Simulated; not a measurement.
# SnO2: a test of stability by relaxation, part 2 of 3

This session takes SnO2 and sets out to break the symmetry and see whether a relaxation comes back.

DFT LDA, scalar-relativistic, plane waves, PAW.

## (5) Relaxing from there

input.yaml reads:

```yaml
crystal:
  lattice:
    - [5.0679172417, 0.0, 0.0]
    - [0.0, 5.0679172417, 0.0]
    - [0.0, 0.0, 5.0679172417]
  atoms:
    - { symbol: Sn, position: [-0.0033095698, 0.4974332986, 0.4740262087] }
    - { symbol: Sn, position: [0.4966904302, 0.4974332986, -0.0259737913] }
    - { symbol: Sn, position: [0.4966904302, -0.0025667014, 0.4740262087] }
    - { symbol: Sn, position: [-0.0033095698, -0.0025667014, -0.0259737913] }
    - { symbol: O, position: [0.3412951547, 0.1616429809, 0.8526272654] }
    - { symbol: O, position: [0.1620144151, 0.8409237205, 0.3526272654] }
    - { symbol: O, position: [0.8412951547, 0.3409237205, 0.1733465258] }
    - { symbol: O, position: [0.6620144151, 0.6616429809, 0.6733465258] }
    - { symbol: O, position: [0.3412951547, 0.3409237205, 0.3526272654] }
    - { symbol: O, position: [0.1620144151, 0.6616429809, 0.8526272654] }
    - { symbol: O, position: [0.8412951547, 0.1616429809, 0.6733465258] }
    - { symbol: O, position: [0.6620144151, 0.8409237205, 0.1733465258] }
basis:
  ecutwfc: 420
kpoints:
  mp_grid: { grid: [6, 6, 6] }
hamiltonian:
  xc: lda
scf:
  occupations: { method: gaussian, width: 0.05 }
output:
  forces: true
  stress: true
  eigenvalues: true
  write_density: true
  write_potential: true
  elf: true
  volumetric_format: npy
relax:
  adjacent_minimum: "off"
  f_tol: 0.01
  max_steps: 80
  cell: { stress_tol: 0.1 }
```

Command:

```console
$ dft run input.yaml --threads 2 --pin off --max-ram 5120MiB --backend cpu --events-out ev --progress --plain --runs-dir out
```

What it wrote:

```text
Warning: RAYON_NUM_THREADS=2 ignored (pool sized by the plan → 2); use --threads N
Engine: dft, x86_64-unknown-linux-gnu
Pseudopotentials: kind: paw
Pseudopotential: Sn, paw, valence charge 14, recommended cutoff 420 eV (normal), Sn.paw
Pseudopotential: O, paw, valence charge 6, recommended cutoff 420 eV (normal), O.paw
Functional definition: SPW92
  exchange = slater_x
  correlation = pw_c
Crystal: 12 atoms, lattice volume = 130.163 Å³
Basis set: ecut = 420 eV, 2517 PW (Γ)
Bands: 64, of which v1, the nominal top of the filled ones, is band 52 counted from 1 (51 counted from 0)
Symmetry: 1 space group operations
Space group: P1 (ITA 1), of the structure as read, at distance tolerance 5.1e-5 Å
k-points: 112 of 216 (time reversal used)
Non-local potential: Sn, projectors of the file, l = 0: 2, l = 1: 2, l = 2: 2, l = 3: 2
Non-local potential: O, projectors of the file, l = 0: 2, l = 1: 2, l = 2: 1
PAW form: soft (Blöchl's): semilocal exchange-correlation on the pseudo side does not see the compensation charge
PAW frozen core: Sn, regenerated for the run's functional, and the local potential with it (the file was generated under x = pbe(κ = 0.804, μ = 0.2195149727645171), c = pbe(β = 0.06672455060314922))
PAW frozen core: O, regenerated for the run's functional, and the local potential with it (the file was generated under x = pbe(κ = 0.804, μ = 0.2195149727645171), c = pbe(β = 0.06672455060314922))
PAW one-centre angular grid: Sn, 590 points (default); XC on 64 Gauss nodes
PAW one-centre angular grid: O, 110 points (default); XC on 64 Gauss nodes
Initial density: superposition of atomic densities (neutral atoms: chi_scale 0, normalization atom), corrected by the library's trained network
Initial wavefunctions: pseudopotential atomic-orbital guess
Functional: x = slater, c = lda
SCF iter   1: F=—  HF=-27958.835190 eV  |F-HF|=—  |Δ(HF+E_count)|=         —  Δρ=2.03e-2  dr2=4.38e-1  ethr=1.77e-3  ⟨swp⟩=6.3  Hψ=30569  notcnv=0  defer=99
preconditioner: auto → Resta (q_TF=auto, 2.628 Å⁻¹)  ε∞=4.0  [insulator: Δε(μ)=0.915 eV  Ē_g=19.238 eV  σ=0.050 eV  W_gap=1.00  n_scr=32 (ndim 8)  ℏωp=33.2 eV  f_vac=0.000  D(μ)=0.00/eV (n_scr^D=0)  ε∞_Penn≈4.0]
SCF iter   2: F=—  HF=-27958.723077 eV  |F-HF|=—  |Δ(HF+E_count)|=   1.12e-1  Δρ=7.69e-3  dr2=6.63e-2  ethr=4.21e-4  ⟨swp⟩=3.0  Hψ=11334  notcnv=0  defer=852
SCF iter   3: F=—  HF=-27958.704259 eV  |F-HF|=—  |Δ(HF+E_count)|=   1.88e-2  Δρ=1.53e-3  dr2=1.87e-3  ethr=6.38e-5  ⟨swp⟩=2.7  Hψ=11587  notcnv=0  defer=852
SCF iter   4: F=—  HF=-27958.703751 eV  |F-HF|=—  |Δ(HF+E_count)|=   5.07e-4  Δρ=2.20e-4  dr2=3.61e-5  ethr=1.79e-6  ⟨swp⟩=2.7  Hψ=12651  notcnv=0  defer=852
SCF iter   5: F=—  HF=-27958.703732 eV  |F-HF|=—  |Δ(HF+E_count)|=   1.97e-5  Δρ=6.07e-5  dr2=2.35e-6  ethr=3.47e-8  ⟨swp⟩=2.2  Hψ=11443  notcnv=0  defer=852
SCF iter   6: F=—  HF=-27958.703732 eV  |F-HF|=—  |Δ(HF+E_count)|=   6.58e-7  Δρ=1.35e-5  dr2=1.54e-7  ethr=2.26e-9  ⟨swp⟩=2.4  Hψ=11739  notcnv=0  defer=852
SCF iter   7: F=-27958.703732 eV  HF=-27958.703732 eV  |F-HF|=5.09e-10  |Δ(HF+E_count)|=   4.83e-8  Δρ=1.14e-6  dr2=1.60e-9  ethr=9.62e-11  ⟨swp⟩=15.7  Hψ=53573  notcnv=0
SCF 1 converged in 7 iterations: F = -27958.703732 eV  dr2 = 1.60e-9
relax step   1: F+E_penalty+E_count = -27958.70373245 eV  Δ(F+E_penalty+E_count) = +0.000e0 eV  max|allowed force component| = 3.086e0 eV/Å  Δτ_max = 0.0000 Å  P = +5.267 GPa  Ω = 130.163 Å³  (7 SCF iters, dr2 threshold 1.00e-7 eV, accepted)
Crystal: 12 atoms, lattice volume = 129.717 Å³
Initial density: handed on by an earlier stage of this run
Initial wavefunctions: those handed on with the density
iter 1 solved again at ethr=6.70e-5 eV; its pass at ethr=3.10e-3 eV (dr2=6.97e-2 eV) is discarded
SCF iter   1: F=—  HF=-27959.514039 eV  |F-HF|=—  |Δ(HF+E_count)|=         —  Δρ=1.08e-2  dr2=7.11e-2  ethr=6.70e-5  ⟨swp⟩=2.5  Hψ=30539  notcnv=0
preconditioner: auto → Resta (q_TF=auto, 2.630 Å⁻¹)  ε∞=4.0  [insulator: Δε(μ)=1.098 eV  Ē_g=19.295 eV  σ=0.050 eV  W_gap=1.00  n_scr=32 (ndim 8)  ℏωp=33.2 eV  f_vac=0.000  D(μ)=0.00/eV (n_scr^D=0)  ε∞_Penn≈4.0]
SCF iter   2: F=—  HF=-27959.493878 eV  |F-HF|=—  |Δ(HF+E_count)|=   2.02e-2  Δρ=5.10e-3  dr2=1.49e-2  ethr=6.70e-5  ⟨swp⟩=2.3  Hψ=13450  notcnv=0
SCF iter   3: F=—  HF=-27959.490392 eV  |F-HF|=—  |Δ(HF+E_count)|=   3.49e-3  Δρ=8.63e-4  dr2=6.71e-4  ethr=1.43e-5  ⟨swp⟩=2.9  Hψ=14347  notcnv=0
SCF iter   4: F=—  HF=-27959.490272 eV  |F-HF|=—  |Δ(HF+E_count)|=   1.20e-4  Δρ=1.27e-4  dr2=2.65e-5  ethr=6.45e-7  ⟨swp⟩=2.9  Hψ=11065  notcnv=0
SCF iter   5: F=—  HF=-27959.490265 eV  |F-HF|=—  |Δ(HF+E_count)|=   6.90e-6  Δρ=2.76e-5  dr2=1.41e-6  ethr=2.55e-8  ⟨swp⟩=2.9  Hψ=14083  notcnv=0
SCF iter   6: F=-27959.490265 eV  HF=-27959.490265 eV  |F-HF|=5.44e-8  |Δ(HF+E_count)|=   2.61e-7  Δρ=8.18e-6  dr2=6.95e-8  ethr=1.15e-9  ⟨swp⟩=13.5  Hψ=56448  notcnv=0
SCF 2 converged in 6 iterations: F = -27959.490265 eV  dr2 = 6.95e-8
relax step   2: F+E_penalty+E_count = -27959.49026512 eV  Δ(F+E_penalty+E_count) = -7.865e-1 eV  max|allowed force component| = 1.566e0 eV/Å  Δτ_max = 0.0599 Å  P = +1.945 GPa  Ω = 129.717 Å³  energy of the carried Pulay correction = +3.494e-3 eV  (6 SCF iters, dr2 threshold 1.20e-6 eV, accepted)
Crystal: 12 atoms, lattice volume = 129.995 Å³
iter 1 solved again at ethr=2.42e-4 eV; its pass at ethr=3.10e-3 eV (dr2=2.52e-1 eV) is discarded
SCF iter   1: F=—  HF=-27959.978596 eV  |F-HF|=—  |Δ(HF+E_count)|=         —  Δρ=2.16e-2  dr2=2.56e-1  ethr=2.42e-4  ⟨swp⟩=2.8  Hψ=36451  notcnv=0
preconditioner: auto → Resta (q_TF=auto, 2.629 Å⁻¹)  ε∞=4.0  [insulator: Δε(μ)=1.103 eV  Ē_g=19.321 eV  σ=0.050 eV  W_gap=1.00  n_scr=32 (ndim 8)  ℏωp=33.2 eV  f_vac=0.000  D(μ)=0.00/eV (n_scr^D=0)  ε∞_Penn≈4.0]
SCF iter   2: F=—  HF=-27959.880648 eV  |F-HF|=—  |Δ(HF+E_count)|=   9.79e-2  Δρ=9.51e-3  dr2=4.21e-2  ethr=2.42e-4  ⟨swp⟩=2.3  Hψ=14379  notcnv=0
SCF iter   3: F=—  HF=-27959.867839 eV  |F-HF|=—  |Δ(HF+E_count)|=   1.28e-2  Δρ=1.65e-3  dr2=1.84e-3  ethr=4.05e-5  ⟨swp⟩=2.1  Hψ=14347  notcnv=0  defer=2
SCF iter   4: F=—  HF=-27959.868019 eV  |F-HF|=—  |Δ(HF+E_count)|=   1.80e-4  Δρ=2.50e-4  dr2=9.39e-5  ethr=1.76e-6  ⟨swp⟩=3.0  Hψ=14488  notcnv=0
SCF iter   5: F=—  HF=-27959.867994 eV  |F-HF|=—  |Δ(HF+E_count)|=   2.45e-5  Δρ=3.64e-5  dr2=1.23e-6  ethr=9.03e-8  ⟨swp⟩=2.4  Hψ=11218  notcnv=0
SCF iter   6: F=-27959.867995 eV  HF=-27959.867995 eV  |F-HF|=4.53e-8  |Δ(HF+E_count)|=   5.11e-7  Δρ=8.95e-6  dr2=7.16e-8  ethr=1.15e-9  ⟨swp⟩=12.7  Hψ=57780  notcnv=0
SCF 3 converged in 6 iterations: F = -27959.867995 eV  dr2 = 7.16e-8
relax step   3: F+E_penalty+E_count = -27959.86799476 eV  Δ(F+E_penalty+E_count) = -3.777e-1 eV  max|allowed force component| = 1.280e-2 eV/Å  Δτ_max = 0.1065 Å  P = +0.320 GPa  Ω = 129.995 Å³  energy of the carried Pulay correction = +1.314e-3 eV  (6 SCF iters, dr2 threshold 1.20e-6 eV, accepted)
[... 12 lines left out ...]
relax step   4: F+E_penalty+E_count = -27959.86700657 eV  Δ(F+E_penalty+E_count) = +9.882e-4 eV  max|allowed force component| = 1.297e-3 eV/Å  Δτ_max = 0.0058 Å  P = -0.025 GPa  Ω = 130.179 Å³  energy of the carried Pulay correction = -1.194e-4 eV  (6 SCF iters, dr2 threshold 5.29e-7 eV, accepted)
Initial wavefunctions: pseudopotential atomic-orbital guess (no wavefunctions were taken with the density)
iter 1 solved again at ethr=8.13e-8 eV; its pass at ethr=3.10e-3 eV (dr2=8.46e-5 eV) is discarded
SCF iter   1: F=—  HF=-27959.867681 eV  |F-HF|=—  |Δ(HF+E_count)|=         —  Δρ=8.27e-6  dr2=1.14e-8  ethr=8.13e-8  ⟨swp⟩=3.1  Hψ=49276  notcnv=0
eigensolver tolerance schedule: the retry pair's looser diagonalisation over-reported the residual by 7425.07 of it (diagonalisation noise at 0.24 of the residual, at the tolerance the schedule requests for it); recorded, not acted on — ethr = c·dr2/N_el stays at c = 1.0e-1
preconditioner: auto → Resta (q_TF=auto, 2.628 Å⁻¹)  ε∞=4.0  [insulator: Δε(μ)=1.087 eV  Ē_g=19.287 eV  σ=0.050 eV  W_gap=1.00  n_scr=32 (ndim 8)  ℏωp=33.2 eV  f_vac=0.000  D(μ)=0.00/eV (n_scr^D=0)  ε∞_Penn≈4.0]
SCF iter   2: F=—  HF=-27959.867685 eV  |F-HF|=—  |Δ(HF+E_count)|=   4.70e-6  Δρ=4.41e-6  dr2=3.46e-9  ethr=1.10e-11  ⟨swp⟩=3.9  Hψ=19312  notcnv=0
SCF iter   3: F=—  HF=-27959.867685 eV  |F-HF|=—  |Δ(HF+E_count)|=   1.32e-9  Δρ=1.24e-6  dr2=1.25e-9  ethr=3.33e-12  ⟨swp⟩=2.0  Hψ=10752  notcnv=0
iter 4 did not close the SCF: its close was put off for the readings that it lacked (scf_convergence_deferred on its scf_iter line)
SCF iter   4: F=-27959.867685 eV  HF=-27959.867685 eV  |F-HF|=1.89e-10  |Δ(HF+E_count)|=  3.02e-10  Δρ=5.20e-7  dr2=2.31e-10  ethr=1.20e-12  ⟨swp⟩=2.3  Hψ=9872  notcnv=0
iter 5 did not close the SCF: its close was put off for the readings that it lacked (scf_convergence_deferred on its scf_iter line)
SCF iter   5: F=-27959.867685 eV  HF=-27959.867685 eV  |F-HF|=0.00e0  |Δ(HF+E_count)|=  6.91e-11  Δρ=2.41e-8  dr2=9.53e-13  ethr=1.00e-12  ⟨swp⟩=1.0  Hψ=7168  notcnv=0
SCF iter   6: F=-27959.867685 eV  HF=-27959.867685 eV  |F-HF|=0.00e0  |Δ(HF+E_count)|=  7.28e-12  Δρ=1.43e-8  dr2=2.75e-13  ethr=1.00e-12  ⟨swp⟩=5.6  Hψ=31817  notcnv=0
SCF 5 converged in 6 iterations: F = -27959.867685 eV  dr2 = 2.75e-13
relax step   5: F+E_penalty+E_count = -27959.86768529 eV  Δ(F+E_penalty+E_count) = -6.787e-4 eV  max|allowed force component| = 1.328e-3 eV/Å  Δτ_max = 0.0000 Å  P = -0.026 GPa  Ω = 130.179 Å³  stress off target by 4.26e-2 GPa  SCF on the basis re-selected at this cell (its energy is not comparable with the rows above)  (6 SCF iters)
basis re-selected at this cell: Δ(F+E_penalty+E_count) = -6.787e-4 eV, ΔP = -0.001 GPa vs the last step (what re-selecting the basis moved, of the pressure what is left beyond the Pulay correction that the steps carried, after the strain that the cell walked since its last selection, with what the two solves' SCF thresholds leave and, on support functions, any second-order correction that the steps lacked; it is no measure of the basis error at this ecutwfc). This SCF's stress stands 4.26e-2 GPa from its target on what of the cell is left free (relax.cell.stress_tol is 1.00e-1 GPa) and its largest allowed force component is 1.33e-3 eV/Å (relax.f_tol is 1.00e-2 eV/Å): within both
SCF converged after 6 iterations
Free energy (F): -27959.867685 eV
Harris-Foulkes:  -27959.867685 eV  (|F-HF|=0.00e0)
Internal energy: -27959.867685 eV  (E = F + TS)
E sigma→0 (E₀):  -27959.867685 eV
Fermi energy:    11.250001 eV
--- Per-component energies (eV) ---
  E_band       = -88.769001
  E_kinetic    = 2164.701345
  E_local      = -4751.370612  (includes V_loc(G=0)·N_el)
  E_nonlocal   = 301.637673
  E_hartree    = 2557.326942
  E_xc         = -2086.073252
  E_vxc        = -1131.538364  (∫ρ·V_xc dr)
  E_paw        = -17203.563170  (= ΣΔE_a)
  E_vpaw       = -1786.872978  (= ΣTr[D̂ρ^β])
  E_aug_tail   = 0.020052  (compensation charges beyond the density's cutoff)
  E_ewald      = -8945.021628
  E_core_change = 2.474965  (= ΣΔE_core)
  E_smearing   = -0.000000  (= −TS)
  E_closure    = 0.000000  (closes the sum)
  Σ components = -27959.867685   (vs F -27959.867685, Δ=0.00e0)
--- Forces (eV/Å), atoms counted from 1 ---
  atom   1  Sn     0.00022473     0.00005078     0.00019268
  atom   2  Sn    -0.00040977     0.00037846    -0.00003129
  atom   3  Sn    -0.00028364    -0.00021293     0.00001049
  atom   4  Sn     0.00038186     0.00011877     0.00015973
  atom   5  O     -0.00102890     0.00109999    -0.00107873
  atom   6  O      0.00106854    -0.00092741    -0.00132763
  atom   7  O     -0.00062245    -0.00035689     0.00114292
  atom   8  O      0.00062358    -0.00001992     0.00106152
  atom   9  O     -0.00114500    -0.00111410    -0.00128259
  atom  10  O      0.00092031     0.00096180    -0.00109252
  atom  11  O     -0.00049609     0.00014763     0.00125665
  atom  12  O      0.00076685    -0.00012614     0.00098893
  max |Σ_I F_I| component: 1.64e-7 eV/Å
--- Stress (GPa, compression-positive) ---
       -0.030636      -0.000328      -0.002691
       -0.000328      -0.042073      -0.004173
       -0.002691      -0.004173      -0.006709
  P = ⅓ Tr σ = -0.0265 GPa (-0.265 kbar)
--- Band table (eV; the first three rows and the last of 112) ---
  k-point 0: bands = ["-10.0718", "-10.0716", "-10.0715", "-9.2223", "-9.2223", "-9.2222", "-9.1552", "-9.1551", "-9.1258", "-9.0717", "-9.0716", "-9.0716", "-9.0014", "-9.0014", "-9.0013", "-8.9174", "-8.9173", "-8.9136", "-8.9136", "-8.9135", "-8.1690", "-6.3304", "-6.3301", "-6.3294", "-5.1993", "-4.2771", "-4.2770", "-4.2766", "3.3700", "3.3702", "3.3709", "5.2142", "5.2147", "5.2149", "5.6324", "5.6327", "8.0142", "8.0143", "8.0144", "8.4830", "8.4833", "8.4836", "8.8137", "9.6124", "9.6125", "9.6130", "10.0026", "10.0036", "10.3980", "10.6125", "10.6131", "10.6135", "11.7909", "16.9125", "16.9137", "16.9139", "18.3436", "18.3452", "18.3460", "19.3691", "19.3707", "19.3715", "19.7687", "22.2849"]
  k-point 1: bands = ["-10.0363", "-10.0339", "-10.0266", "-9.2681", "-9.2545", "-9.2382", "-9.2143", "-9.1550", "-9.1100", "-9.0796", "-9.0652", "-9.0652", "-9.0235", "-9.0147", "-9.0034", "-8.9356", "-8.9221", "-8.9204", "-8.9202", "-8.9157", "-8.0931", "-6.5149", "-6.1925", "-6.1600", "-5.1813", "-4.3830", "-4.3418", "-4.3031", "3.1632", "3.2381", "3.6205", "5.2627", "5.3141", "5.4833", "5.5879", "6.0248", "7.7482", "7.7701", "8.0016", "8.2158", "8.6106", "8.6332", "8.7213", "9.5383", "9.6061", "9.6923", "9.8058", "9.9496", "10.2874", "10.4957", "10.5756", "10.6339", "12.5252", "16.4549", "16.5561", "16.7575", "18.4455", "18.5607", "18.8146", "19.3201", "19.4270", "19.6844", "19.7518", "21.8653"]
  k-point 2: bands = ["-9.9452", "-9.9392", "-9.8957", "-9.4505", "-9.3849", "-9.3742", "-9.1943", "-9.1588", "-9.0923", "-9.0770", "-9.0598", "-9.0520", "-9.0284", "-9.0234", "-9.0051", "-8.9637", "-8.9403", "-8.9372", "-8.9253", "-8.9209", "-7.8520", "-6.9556", "-5.8514", "-5.7320", "-5.2141", "-4.7087", "-4.4572", "-4.3746", "2.8833", "2.9790", "4.3260", "5.3664", "5.5166", "5.5355", "6.1409", "6.7018", "7.0032", "7.3019", "7.3860", "8.4979", "8.5600", "8.7435", "8.8652", "9.0793", "9.4247", "9.6500", "9.8379", "10.0502", "10.0712", "10.4176", "10.6211", "10.6744", "13.7004", "15.7953", "15.9351", "16.3379", "18.5417", "18.6618", "19.2385", "19.6624", "19.6679", "20.0322", "20.3812", "21.1346"]
  k-point 111: bands = ["-9.9292", "-9.9291", "-9.9290", "-9.9289", "-9.1857", "-9.1857", "-9.1856", "-9.1856", "-9.0857", "-9.0857", "-9.0857", "-9.0856", "-8.9554", "-8.9554", "-8.9554", "-8.9554", "-8.9369", "-8.9369", "-8.9369", "-8.9369", "-6.3373", "-6.3371", "-6.3370", "-6.3369", "-5.2121", "-5.2120", "-5.2120", "-5.2119", "4.5242", "4.5242", "4.5244", "4.5244", "6.4540", "6.4541", "6.4541", "6.4542", "6.8621", "6.8621", "6.8622", "6.8622", "8.9187", "8.9188", "8.9188", "8.9189", "9.5022", "9.5022", "9.5023", "9.5023", "10.0354", "10.0356", "10.0356", "10.0357", "16.1695", "16.1695", "16.1696", "16.1697", "18.2365", "18.2366", "18.2369", "18.2369", "22.0050", "22.0051", "22.0053", "22.0054"]
--- Relaxed structure (4 steps of the walk, 4 accepted, 1 SCFs on fresh bases) ---
  F+E_penalty+E_count = -27959.86768529 eV   max|allowed force component| = 1.328e-3 eV/Å   (the final SCF, on the basis selected at the relaxed cell)
  cell:  # Å, volume = 130.1786 Å³
    - [5.068203670286772, 7.360644397035383e-6, 5.687303040562825e-5]
    - [7.360644397035383e-6, 5.068530684365671, 8.853781832723174e-5]
    - [5.687303040562825e-5, 8.853781832723174e-5, 5.0676121923589]
  atoms:
    - { symbol: Sn, position: [-1.1692036392819027e-5, 0.5000263813970903, 0.49996089888914935] }
    - { symbol: Sn, position: [0.5000184167874522, 0.49995803187689253, -3.697157319941191e-5] }
    - { symbol: Sn, position: [0.5000035334066775, 2.4736876569273888e-5, 0.4999685747818719] }
    - { symbol: Sn, position: [-2.7007500494682757e-5, -4.354389439012871e-5, -4.48086689770792e-5] }
    - { symbol: O, position: [0.3397105792244658, 0.16024382187410194, 0.8397354425087871] }
    - { symbol: O, position: [0.1602695318203119, 0.8397617287273377, 0.3397341375989906] }
    - { symbol: O, position: [0.8396862083778277, 0.33963897181305236, 0.16029308628198569] }
    - { symbol: O, position: [0.6603439040200314, 0.6603749170007402, 0.6603141450140714] }
    - { symbol: O, position: [0.3397363087305261, 0.33976759932982636, 0.3397485011416483] }
    - { symbol: O, position: [0.160295144072616, 0.6602493033873881, 0.8397204992987239] }
    - { symbol: O, position: [0.839658580182668, 0.16036739170233288, 0.6602999572516178] }
    - { symbol: O, position: [0.6603164929143109, 0.8396306599090577, 0.16030653707532994] }
```

Wall time 8.9 min (2 threads of Intel Xeon at 2.50GHz (Skylake/Cascade Lake), shared host); peak memory 0.91 GiB.

Relaxation path:

```csv
step,E - E(step 1) (eV/cell),largest force component (eV/Å),pressure (GPa),volume (Å³)
1,0.0000,3.0860,5.27,130.16
2,-0.7865,1.5658,1.94,129.72
3,-1.1643,0.0128,0.32,130.00
4,-1.1633,0.0013,-0.03,130.18
5,-1.1640,0.0013,-0.03,130.18
```

Step 1 is the start. Step 5 repeats the geometry before it on a plane-wave basis chosen anew for that cell, so its energy need not be comparable with the rows above.

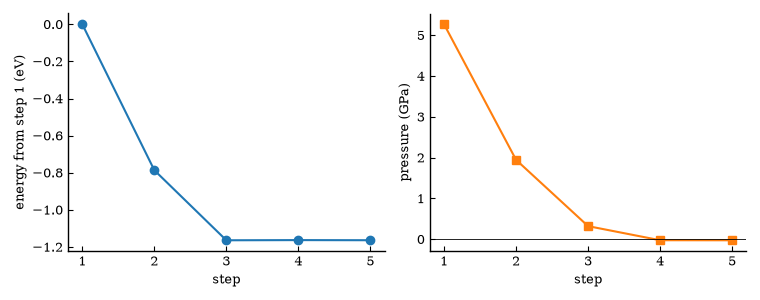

Energy and pressure along the relaxation.

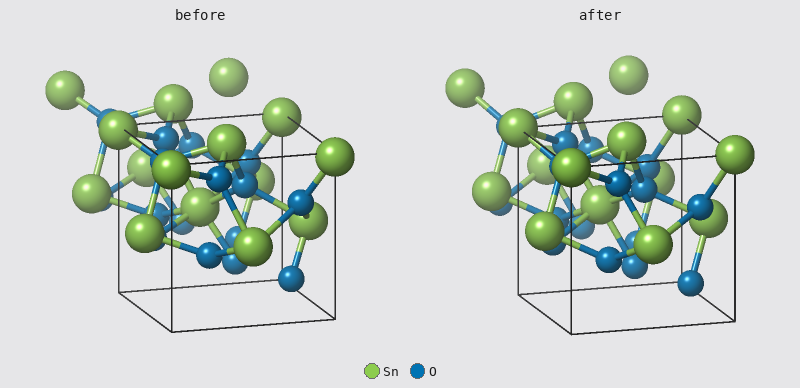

The structure before (left) and after (right) the relaxation, drawn at the same scale.

|  | before | after | change |
| --- | --- | --- | --- |
| a (Å) | 5.068 | 5.068 | 0.0 % |
| b (Å) | 5.068 | 5.069 | 0.0 % |
| c (Å) | 5.068 | 5.068 | 0.0 % |
| volume (Å³/atom) | 10.85 | 10.85 | 0.0 % |
| shortest distance (Å) | 1.890 | 2.070 | +9.5 % |
| space group (0.01 Å) | P1 | Pa-3 | changed |

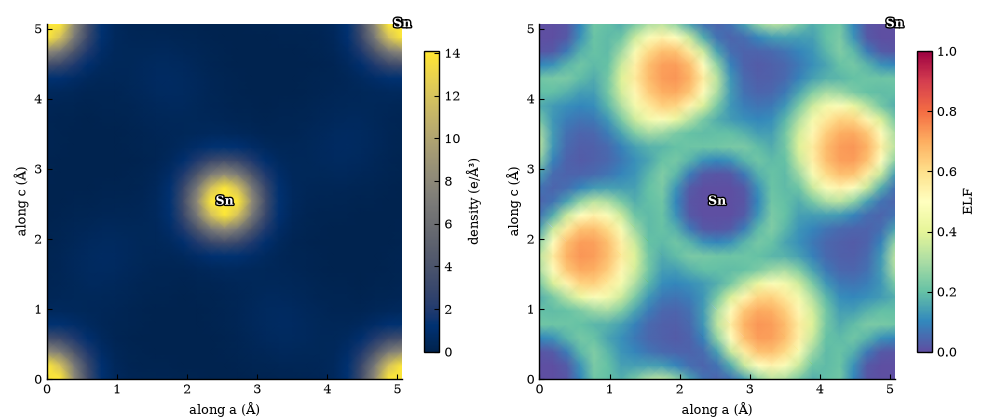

Density (left) and ELF (right) in a lattice plane of the grid's cell (edges 5.07 and 5.07 Å, at 0.000 of the third edge), which holds Sn. Only atoms in the plane are labelled; the density scale stops at 14.09 e/Å³. Both are smooth fields of the valence electrons: close to the nuclei they are not physical.

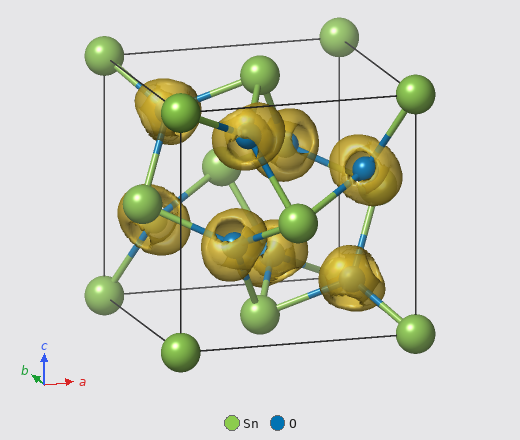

Surface of ELF = 0.80, drawn in one cell.

Maxima of ELF outside the ion cores: 0.86 beside O, off the lines to its neighbours, 0.6 Å from O.

(Continued in part 3 of 3.)
